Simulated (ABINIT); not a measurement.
# Li2HN (R3m): G0W0 with ABINIT, start to end, part 2 of 3

How does a plane-wave GW calculation on Li2HN (R3m) run from the first input to the gap?

ABINIT 10.8.3; PBEsol and many-body steps on it, plane waves. Known limits of the many-body steps: not at the basis limit; coarse k mesh.

So far. Step 2 (Ground state): The gap is direct, at Γ.

### Step 3. Bands along the symmetry lines

Level of this step: DFT, PBEsol, plane waves, norm-conserving pseudopotentials (ABINIT).

The cheap functional maps the bands first; the places of the edges decide which points the dearer methods must see.

File run.abi:

```
acell 3*1.0 Angstrom
rprim 
  1.801550854310 1.040125870694 3.032341226900
  -1.801550854310 1.040125870694 3.032341226900
  0.000000000000 -2.080251741389 3.032341226900
ntypat 3
znucl 3 1 7
natom 4
typat 1 1 2 3
xred 
  0.282210000000 0.282210000000 0.282210000000
  0.747246000000 0.747246000000 0.747246000000
  0.088517000000 0.088517000000 0.088517000000
  0.975026000000 0.975026000000 0.975026000000
pp_dirpath "pseudos"
pseudos "Li.upf, H.upf, N.upf"
ecut 36
iscf -2
irdden 1
kptopt 0
nkpt 59
kpt 
  0.00000000 0.00000000 0.00000000
  -0.06250000 -0.06250000 -0.06250000
  -0.12500000 -0.12500000 -0.12500000
  -0.18750000 -0.18750000 -0.18750000
  -0.25000000 -0.25000000 -0.25000000
  -0.31250000 -0.31250000 -0.31250000
  -0.37500000 -0.37500000 -0.37500000
  -0.43750000 -0.43750000 -0.43750000
  -0.50000000 -0.50000000 -0.50000000
  -0.50000000 -0.46813804 -0.53186197
  -0.50000000 -0.43627607 -0.56372393
  -0.50000000 -0.40441410 -0.59558590
  -0.50000000 -0.37255214 -0.62744786
  -0.50000000 -0.34069017 -0.65930983
  -0.50000000 -0.30882821 -0.69117179
  -0.50000000 -0.27696624 -0.72303376
  -0.50000000 -0.24510428 -0.75489572
  -0.24510428 0.24510428 -0.50000000
  -0.21446624 0.21446624 -0.50000000
  -0.18382821 0.18382821 -0.50000000
  -0.15319018 0.15319018 -0.50000000
  -0.12255214 0.12255214 -0.50000000
  -0.09191410 0.09191410 -0.50000000
  -0.06127607 0.06127607 -0.50000000
  -0.03063804 0.03063804 -0.50000000
  0.00000000 0.00000000 -0.50000000
  0.00000000 0.00000000 -0.43750000
  0.00000000 0.00000000 -0.37500000
  0.00000000 0.00000000 -0.31250000
  0.00000000 0.00000000 -0.25000000
  0.00000000 0.00000000 -0.18750000
  0.00000000 0.00000000 -0.12500000
  0.00000000 0.00000000 -0.06250000
  0.00000000 0.00000000 0.00000000
  0.00000000 0.04656902 -0.04656902
  0.00000000 0.09313803 -0.09313803
  0.00000000 0.13970705 -0.13970705
  0.00000000 0.18627607 -0.18627607
  0.00000000 0.23284509 -0.23284509
  0.00000000 0.27941410 -0.27941410
  0.00000000 0.32598312 -0.32598312
  0.00000000 0.37255214 -0.37255214
  -0.37255214 0.00000000 -0.62744786
  -0.38848312 0.00000000 -0.61151688
  -0.40441410 0.00000000 -0.59558589
  -0.42034509 0.00000000 -0.57965491
  -0.43627607 0.00000000 -0.56372393
  -0.45220705 0.00000000 -0.54779295
  -0.46813804 0.00000000 -0.53186197
  -0.48406902 0.00000000 -0.51593098
  -0.50000000 0.00000000 -0.50000000
  -0.43750000 0.00000000 -0.43750000
  -0.37500000 0.00000000 -0.37500000
  -0.31250000 0.00000000 -0.31250000
  -0.25000000 0.00000000 -0.25000000
  -0.18750000 0.00000000 -0.18750000
  -0.12500000 0.00000000 -0.12500000
  -0.06250000 0.00000000 -0.06250000
  0.00000000 0.00000000 0.00000000
istwfk *1
nband 13
nbdbuf 2
tolwfr 1e-08
nstep 40
prtwf 0
prtvol 0
indata_prefix "in"
outdata_prefix "out"
tmpdata_prefix "tmp"
```

Command:

```bash
$ OMP_NUM_THREADS=1 mpirun -n 4 abinit run.abi > log
```

Numbers of over 12 decimals in the logs are rounded to 6 here.

The log of the run:

```text
.Version 10.8.3 of ABINIT. v10.8.2 released Aug 2026.

 Symmetries : space group R3 m (#160); Bravais hR (rhombohedral)
[... echo of the input left out ...]
== DATASET  1 ==================================================================
-   mpi_nproc: 4, omp_nthreads: 1 (-1 if OMP is not activated)

--- !DatasetInfo
iteration_state: {dtset: 1, }
dimensions: {natom: 4, nkpt: 59, mband: 13, nsppol: 1, nspinor: 1, nspden: 1, mpw: 2397, }
cutoff_energies: {ecut:  36.0, pawecutdg:  -1.0, }
electrons: {nelect:   1.20000000E+01, charge:   0.00000000E+00, occopt:   1.00000000E+00, tsmear:   1.00000000E-02, }

 Real(R)+Recip(G) space primitive vectors, cartesian coordinates (Bohr,Bohr^-1):
 R(1)=  3.4044377  1.9655530  5.7302944  G(1)=  0.1468671  0.0847938  0.0581704
 R(2)= -3.4044377  1.9655530  5.7302944  G(2)= -0.1468671  0.0847938  0.0581704
 R(3)=  0.0000000 -3.9311061  5.7302944  G(3)=  0.0000000 -0.1695876  0.0581704
 Unit cell volume ucvol=  2.3006913E+02 bohr^3
 Angles (23,13,12)=  5.86694919E+01  5.86694919E+01  5.86694919E+01 degrees

 getcut: wavevector=  0.0000  0.0000  0.0000  ngfft=  40  40  40
         ecut(hartree)=     36.000   => boxcut(ratio)=   2.13203

--- Pseudopotential description ------------------------------------------------
- Li Generated using ONCVPSP code by D. R. Hamann
-  3.00000   3.00000  180301                  znucl, zion, pspdat
12 -116133 1 -1 1944                          pspcod,pspxc,lmax,lloc,mmax
     nproj     2     2
  pspatm : epsatm=    2.60875052
         --- l  ekb(1:nproj) -->
             0   -4.855856   -1.482423
             1   -2.171544   -0.427615
 pspatm: atomic psp has been read  and splines computed

- H Generated using ONCVPSP code by D. R. Hamann
-  1.00000   1.00000  180301                  znucl, zion, pspdat
12 -116133 1 -1 1180                          pspcod,pspxc,lmax,lloc,mmax
     nproj     2     1
  pspatm : epsatm=    0.35585368
         --- l  ekb(1:nproj) -->
             0   -1.674911   -0.523609
             1   -0.494138
 pspatm: atomic psp has been read  and splines computed

- N Generated using ONCVPSP code by D. R. Hamann
-  7.00000   5.00000  180301                  znucl, zion, pspdat
12 -116133 1 -1 1058                          pspcod,pspxc,lmax,lloc,mmax
     nproj     2     2
  pspatm : epsatm=    5.26508482
         --- l  ekb(1:nproj) -->
[...]
pspatm: atomic psp has been read  and splines computed

--------------------------------------------------------------------------------

================================================================================
 prteigrs : about to open file out_EIG
 Non-SCF case, kpt    1 (  0.00000  0.00000  0.00000), residuals and eigenvalues=
  2.21E-09  1.22E-09  6.17E-09  7.02E-09  2.55E-09  2.21E-09  7.52E-10  9.70E-09
  3.50E-09  5.39E-09  8.92E-09  9.73E-06  3.23E-06
[...]
5.2883E-01
[...]
Non-SCF case, kpt   58 ( -0.06250  0.00000 -0.06250), residuals and eigenvalues=
[...]
5.9093E-01
 Non-SCF case, kpt   59 (  0.00000  0.00000  0.00000), residuals and eigenvalues=
[...]
-1.5718E+00 -1.5532E+00 -4.6941E-01 -7.3021E-02  4.9400E-02  4.9400E-02
  1.3791E-01  2.9872E-01  3.5912E-01  3.5912E-01  5.2063E-01  5.8293E-01
  5.8293E-01

--- !ResultsGS
iteration_state: {dtset: 1, }
comment   : Summary of ground state results
lattice_vectors:
- [  3.4044377,   1.9655530,   5.7302944, ]
- [ -3.4044377,   1.9655530,   5.7302944, ]
- [  0.0000000,  -3.9311061,   5.7302944, ]
lattice_lengths: [   6.94909,    6.94909,    6.94909, ]
lattice_angles: [ 58.669,  58.669,  58.669, ] # degrees, (23, 13, 12)
lattice_volume:   2.3006913E+02
convergence: {deltae:  0.000E+00, res2:  0.000E+00, residm:  9.987E-09, diffor:  0.000E+00, }
etotal    :  -2.52857772E+01
entropy   :   0.00000000E+00
fermie    :   4.93996043E-02
cartesian_stress_tensor: null
pressure_GPa: null
xred      :
- [  2.8221E-01,   2.8221E-01,   2.8221E-01, Li]
- [  7.4725E-01,   7.4725E-01,   7.4725E-01, Li]
- [  8.8517E-02,   8.8517E-02,   8.8517E-02,  H]
- [  9.7503E-01,   9.7503E-01,   9.7503E-01,  N]
cartesian_forces: null
force_length_stats: {min: null, max: null, mean: null, }

 Integrated electronic density in atomic spheres:
 ------------------------------------------------
 Atom  Sphere_radius  Integrated_density
[...]
================================================================================

 ----iterations are completed or convergence reached----

 Mean square residual over all n,k,spin=   40.678E-10; max=  99.874E-10
 reduced coordinates (array xred) for    4 atoms
[...]
0.088517000000      0.088517000000      0.088517000000
       0.975026000000      0.975026000000      0.975026000000

 cartesian coordinates (angstrom) at end:
    1      0.000000    -2.8e-13     2.567271
    2     -0.000000    -7.5e-13     6.797715
    3      0.000000    -9e-14     0.805241
    4     -0.000000    -9.7e-13     8.869835
 length scales=  1.889726125908  1.889726125908  1.889726125908 bohr
              =  1.000000000000  1.000000000000  1.000000000000 angstroms
 prteigrs : about to open file out_EIG
 Eigenvalues (hartree) for nkpt=  59  k points:
 kpt#   1, nband= 13, wtk=  1.00000, kpt=  0.0000  0.0000  0.0000 (reduced coord)
[...]
kpt#   2, nband= 13, wtk=  1.00000, kpt= -0.0625 -0.0625 -0.0625 (reduced coord)
[...]
kpt#   3, nband= 13, wtk=  1.00000, kpt= -0.1250 -0.1250 -0.1250 (reduced coord)
[...]
kpt#  58, nband= 13, wtk=  1.00000, kpt= -0.0625  0.0000 -0.0625 (reduced coord)
  -1.57182   -1.55321   -0.46887   -0.07562    0.04474    0.04694    0.14428    0.29946
   0.36175    0.36275    0.50239    0.55894    0.59093
 kpt#  59, nband= 13, wtk=  1.00000, kpt=  0.0000  0.0000  0.0000 (reduced coord)
  -1.57185   -1.55320   -0.46941   -0.07302    0.04940    0.04940    0.13791    0.29872
   0.35912    0.35912    0.52063    0.58293    0.58293

== END DATASET(S) ==============================================================
================================================================================

 -outvars: echo values of variables after computation  --------
            nband          13
             nkpt          59
          spgroup         160
 [... the other variables as echoed above ...]

 Calculation completed.
```

Wall time 7.9 s (4 MPI ranks of Arm Neoverse V1, shared host); peak memory 0.27 GiB; 31 s of CPU time.

This step gave:

* gap: 2.408 eV
* k of the valence top: 0, 0, 0
* k of the conduction bottom: 0, 0, 0
* least direct gap: 2.408 eV

The gap is 2.408 eV, as in the run before at this level.

Electronic bands along the path, in eV, zero at the top of the highest filled band; v1 is the highest filled band, c1 the lowest empty one:

```csv
point,v4,v3,v2,v1,c1,c2,c3,c4
Γ,-14.12,-3.33,0.00,0.00,2.41,6.78,8.43,8.43
T,-13.68,-5.90,-0.43,-0.43,5.62,7.23,8.48,8.48
H2,-13.70,-4.77,-1.92,-1.48,4.54,6.78,9.43,10.14
jump to H0,-13.70,-4.77,-1.92,-1.48,4.54,6.78,9.43,10.14
L,-13.83,-4.23,-2.23,-0.53,4.68,6.94,8.20,8.45
Γ,-14.12,-3.33,0.00,0.00,2.41,6.78,8.43,8.43
S0,-13.73,-4.49,-2.15,-1.35,3.88,7.26,9.85,10.29
jump to S2,-13.73,-4.49,-2.15,-1.35,3.88,7.26,9.85,10.29
F,-13.71,-4.73,-1.61,-1.43,2.77,7.70,10.20,10.58
Γ,-14.12,-3.33,0.00,0.00,2.41,6.78,8.43,8.43
```

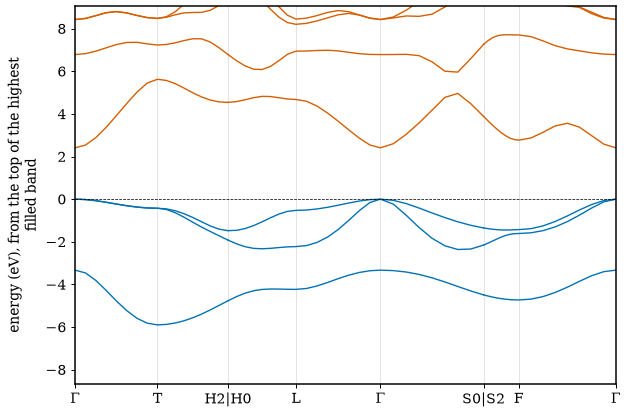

Electronic bands along the path; lines of filled and empty bands in two colours.

### Step 4. Empty states on the mesh, 4×4×4 mesh, 29 bands

The sums over transitions need many empty states on a uniform mesh; this step solves for them.

File run.abi:

```
acell 3*1.0 Angstrom
rprim 
  1.801550854310 1.040125870694 3.032341226900
  -1.801550854310 1.040125870694 3.032341226900
  0.000000000000 -2.080251741389 3.032341226900
ntypat 3
znucl 3 1 7
natom 4
typat 1 1 2 3
xred 
  0.282210000000 0.282210000000 0.282210000000
  0.747246000000 0.747246000000 0.747246000000
  0.088517000000 0.088517000000 0.088517000000
  0.975026000000 0.975026000000 0.975026000000
pp_dirpath "pseudos"
pseudos "Li.upf, H.upf, N.upf"
ecut 36
ngkpt 4 4 4
nshiftk 1
shiftk 0 0 0
kptopt 1
chksymbreak 0
iscf -2
irdden 1
istwfk *1
nband 29
nbdbuf 4
tolwfr 1e-09
nstep 60
prtvol 0
indata_prefix "in"
outdata_prefix "out"
tmpdata_prefix "tmp"
```

The log of the run:

```text
.Version 10.8.3 of ABINIT. v10.8.2 released Aug 2026.

 Symmetries : space group R3 m (#160); Bravais hR (rhombohedral)
[... echo of the input left out ...]
== DATASET  1 ==================================================================
-   mpi_nproc: 4, omp_nthreads: 1 (-1 if OMP is not activated)

--- !DatasetInfo
iteration_state: {dtset: 1, }
dimensions: {natom: 4, nkpt: 13, mband: 29, nsppol: 1, nspinor: 1, nspden: 1, mpw: 2393, }
cutoff_energies: {ecut:  36.0, pawecutdg:  -1.0, }
electrons: {nelect:   1.20000000E+01, charge:   0.00000000E+00, occopt:   1.00000000E+00, tsmear:   1.00000000E-02, }

 Real(R)+Recip(G) space primitive vectors, cartesian coordinates (Bohr,Bohr^-1):
 R(1)=  3.4044377  1.9655530  5.7302944  G(1)=  0.1468671  0.0847938  0.0581704
 R(2)= -3.4044377  1.9655530  5.7302944  G(2)= -0.1468671  0.0847938  0.0581704
 R(3)=  0.0000000 -3.9311061  5.7302944  G(3)=  0.0000000 -0.1695876  0.0581704
 Unit cell volume ucvol=  2.3006913E+02 bohr^3
 Angles (23,13,12)=  5.86694919E+01  5.86694919E+01  5.86694919E+01 degrees

 getcut: wavevector=  0.0000  0.0000  0.0000  ngfft=  40  40  40
         ecut(hartree)=     36.000   => boxcut(ratio)=   2.13203

--- Pseudopotential description ------------------------------------------------
- Li Generated using ONCVPSP code by D. R. Hamann
-  3.00000   3.00000  180301                  znucl, zion, pspdat
12 -116133 1 -1 1944                          pspcod,pspxc,lmax,lloc,mmax
     nproj     2     2
  pspatm : epsatm=    2.60875052
         --- l  ekb(1:nproj) -->
             0   -4.855856   -1.482423
             1   -2.171544   -0.427615
 pspatm: atomic psp has been read  and splines computed

- H Generated using ONCVPSP code by D. R. Hamann
-  1.00000   1.00000  180301                  znucl, zion, pspdat
12 -116133 1 -1 1180                          pspcod,pspxc,lmax,lloc,mmax
     nproj     2     1
  pspatm : epsatm=    0.35585368
         --- l  ekb(1:nproj) -->
             0   -1.674911   -0.523609
             1   -0.494138
 pspatm: atomic psp has been read  and splines computed

- N Generated using ONCVPSP code by D. R. Hamann
-  7.00000   5.00000  180301                  znucl, zion, pspdat
12 -116133 1 -1 1058                          pspcod,pspxc,lmax,lloc,mmax
     nproj     2     2
  pspatm : epsatm=    5.26508482
         --- l  ekb(1:nproj) -->
[...]
pspatm: atomic psp has been read  and splines computed

--------------------------------------------------------------------------------

================================================================================
 prteigrs : about to open file out_EIG
 Non-SCF case, kpt    1 (  0.00000  0.00000  0.00000), residuals and eigenvalues=
  8.05E-11  7.95E-11  3.39E-10  4.60E-10  1.65E-10  5.63E-10  2.66E-10  8.18E-11
  1.12E-10  7.83E-10  1.30E-10  8.82E-11  8.85E-10  2.58E-11  1.18E-10  1.49E-10
  5.07E-10  1.16E-10  3.78E-10  1.78E-10  3.50E-10  6.10E-10  5.62E-10  9.41E-10
  6.46E-10  4.01E-10  8.64E-10  5.38E-08  1.86E-06
 -1.5718E+00 -1.5532E+00 -4.6941E-01 -7.3021E-02  4.9400E-02  4.9400E-02
  1.3791E-01  2.9872E-01  3.5912E-01  3.5912E-01  5.2063E-01  5.8293E-01
  5.8293E-01  6.0025E-01  6.0025E-01  7.2779E-01  8.6037E-01  8.8420E-01
  8.8420E-01  9.0234E-01  1.1211E+00  1.3454E+00  1.3454E+00  1.4253E+00
  1.4253E+00  1.4434E+00  1.4434E+00  1.4824E+00  1.5174E+00
 prteigrs : prtvol=0 or 1, do not print more k-points.

--- !ResultsGS
iteration_state: {dtset: 1, }
comment   : Summary of ground state results
lattice_vectors:
- [  3.4044377,   1.9655530,   5.7302944, ]
- [ -3.4044377,   1.9655530,   5.7302944, ]
- [  0.0000000,  -3.9311061,   5.7302944, ]
lattice_lengths: [   6.94909,    6.94909,    6.94909, ]
lattice_angles: [ 58.669,  58.669,  58.669, ] # degrees, (23, 13, 12)
lattice_volume:   2.3006913E+02
convergence: {deltae:  0.000E+00, res2:  0.000E+00, residm:  9.973E-10, diffor:  0.000E+00, }
etotal    :  -2.52857772E+01
entropy   :   0.00000000E+00
fermie    :   4.93996043E-02
cartesian_stress_tensor: null
pressure_GPa: null
xred      :
- [  2.8221E-01,   2.8221E-01,   2.8221E-01, Li]
- [  7.4725E-01,   7.4725E-01,   7.4725E-01, Li]
- [  8.8517E-02,   8.8517E-02,   8.8517E-02,  H]
- [  9.7503E-01,   9.7503E-01,   9.7503E-01,  N]
cartesian_forces: null
force_length_stats: {min: null, max: null, mean: null, }

 Integrated electronic density in atomic spheres:
 ------------------------------------------------
 Atom  Sphere_radius  Integrated_density
[...]
================================================================================

 ----iterations are completed or convergence reached----

 Mean square residual over all n,k,spin=   34.329E-11; max=  99.726E-11
 reduced coordinates (array xred) for    4 atoms
[...]
0.088517000000      0.088517000000      0.088517000000
       0.975026000000      0.975026000000      0.975026000000

 cartesian coordinates (angstrom) at end:
    1      0.000000    -2.8e-13     2.567271
    2     -0.000000    -7.5e-13     6.797715
    3      0.000000    -9e-14     0.805241
    4     -0.000000    -9.7e-13     8.869835
 length scales=  1.889726125908  1.889726125908  1.889726125908 bohr
              =  1.000000000000  1.000000000000  1.000000000000 angstroms
 prteigrs : about to open file out_EIG
 Eigenvalues (hartree) for nkpt=  13  k points:
 kpt#   1, nband= 29, wtk=  0.01563, kpt=  0.0000  0.0000  0.0000 (reduced coord)
  -1.57185   -1.55320   -0.46941   -0.07302    0.04940    0.04940    0.13791    0.29872
   0.35912    0.35912    0.52063    0.58293    0.58293    0.60025    0.60025    0.72779
   0.86037    0.88420    0.88420    0.90234    1.12113    1.34539    1.34539    1.42527
   1.42527    1.44335    1.44335    1.48238    1.51737
 prteigrs : prtvol=0 or 1, do not print more k-points.

== END DATASET(S) ==============================================================
================================================================================

 -outvars: echo values of variables after computation  --------
            nband          29
             nkpt          13
          spgroup         160
 [... the other variables as echoed above ...]

 Calculation completed.
```

The job ended after 6.3 s (4 MPI ranks; peak memory 0.25 GiB; 25 s of CPU time).

This step gave:

```
gap                                                           : 2.408 eV
k of the valence top                                          : 0, 0, 0
k of the conduction bottom                                    : 0, 0, 0
least direct gap                                              : 2.408 eV
k points computed                                             : 13
lowest point of the top converged band, above the valence top : 32.19 eV
```

On this mesh the gap is 2.408 eV.

### Step 5. Screening, 4×4×4 mesh, 25 bands, screening to 87.1 eV

The RPA dielectric matrix is built and inverted for each q.

This step: RPA screening on PBEsol, plane waves, norm-conserving pseudopotentials.

run.abi: that of step 4 with these lines changed.

```diff
@@ -22,10 +22,11 @@
 chksymbreak 0
-iscf -2
-irdden 1
 istwfk *1
-nband 29
-nbdbuf 4
-tolwfr 1e-09
-nstep 60
-prtvol 0
+occopt 1
+irdwfk 1
+optdriver 3
+nband 25
+ecuteps 3.2
+inclvkb 2
+awtr 1
+symchi 1
 indata_prefix "in"
```

The log of the run:

```text
.Version 10.8.3 of ABINIT. v10.8.2 released Aug 2026.

 Symmetries : space group R3 m (#160); Bravais hR (rhombohedral)
[... echo of the input left out ...]
== DATASET  1 ==================================================================
-   mpi_nproc: 4, omp_nthreads: 1 (-1 if OMP is not activated)

--- !DatasetInfo
iteration_state: {dtset: 1, }
dimensions: {natom: 4, nkpt: 13, mband: 25, nsppol: 1, nspinor: 1, nspden: 1, mpw: 2393, }
cutoff_energies: {ecut:  36.0, pawecutdg:  -1.0, }
electrons: {nelect:   1.20000000E+01, charge:   0.00000000E+00, occopt:   1.00000000E+00, tsmear:   1.00000000E-02, }

 SCREENING: Calculation of the susceptibility and dielectric matrices

 Based on a program developped by R.W. Godby, V. Olevano, G. Onida, and L. Reining.
 Incorporated in ABINIT by V. Olevano, G.-M. Rignanese, and M. Torrent.
.Using double precision arithmetic ; gwpc =  8

[... cell and pseudopotentials left out ...]
--------------------------------------------------------------------------------

 ==== K-mesh for the wavefunctions ====
 Number of points in the irreducible wedge :    13
[... list of points left out ...]
 Together with  6 symmetry operations and time-reversal symmetry
 yields    64 points in the full Brillouin Zone.

 ==== Q-mesh for the screening function ====
 Number of points in the irreducible wedge :    13
[... list of points left out ...]
 Together with  6 symmetry operations and time-reversal symmetry
 yields    64 points in the full Brillouin Zone.

 setmesh: FFT mesh size selected  =    24x   24x   24
          total number of points  =        13824

 vcoul_init : cutoff-mode = AUXILIARY_FUNCTION
 q-points for optical limit:   1
     1)      0.000010    0.000020    0.000030

- screening: taking advantage of time-reversal symmetry
- Maximum band index for partially occupied states nbvw = 6
- Remaining bands to be divided among processors   nbcw = 19
- Number of bands treated by each node ~4

 Number of electrons calculated from density =   12.0000; Expected =   12.0000
 average of density, n =  0.052158
 r_s =    1.6603
 omega_plasma =   22.0301 [eV]

 calculating chi0 at frequencies [eV] :
  1    0.000000E+00    0.000000E+00
  2    0.000000E+00    2.203013E+01

--------------------------------------------------------------------------------
  q-point number  1        q = ( 0.000000, 0.000000, 0.000000) [r.l.u.]
--------------------------------------------------------------------------------
[... chi0 elements left out ...]
 For q-point:  0.000010 0.000020 0.000030
  dielectric constant =   3.6286
  dielectric constant without local fields =   4.1213

  Average fulfillment of the sum rule on Im[epsilon] for q-point    1 :     35.30  [%]
[... wings left out ...]
  q-point number  2        q = ( 0.250000, 0.000000, 0.000000) [r.l.u.]
--------------------------------------------------------------------------------
[... chi0 elements left out ...]
  Average fulfillment of the sum rule on Im[epsilon] for q-point    2 :     57.35  [%]

 [... 11 further q-points ...]
```

Elapsed: 6.3 s, on 4 MPI ranks; peak memory 0.4 GiB; 25 s of CPU time.

This step gave:

| Item | Value |
| --- | --- |
| ε∞ with local fields, on this mesh, along the program's q direction | 3.629 |
| the same without local fields | 4.121 |
| plasma frequency | 22.03 eV |
| plane waves in the screening matrix | 59 |

Local fields lower ε∞ by 12 %. On a Γ-centred mesh this coarse the value itself is usually too large, while a short band sum pulls it down.

[end of part 2 of 3]

[Paths, hosts, dates, memory and timing lines, banners, echoed tables and standing remarks are left out of the program output.]

[Logs are printed without paths, hosts, clocks, repeated set-up lines and the standing remarks that a program may print on its own settings, such as how far it seeks lower states.]

[Runs of the session that timed out or met a known fault of the program may be left out.]

[Hosts, paths, dates, database ids (printed as entryN), source tags and the programs' standing remarks are cut or masked in the printed files.]

[G0W0 gaps are taken among the corrected bands and points alone; a level outside them can change the order at an edge.]

[Where the unnamed code stands beside ABINIT at settings called matched, ABINIT's density can come from a denser mesh and the files from another edition; pairs whose starting gaps differed by over 0.03 eV were left out, so agreement reads better than it is.]
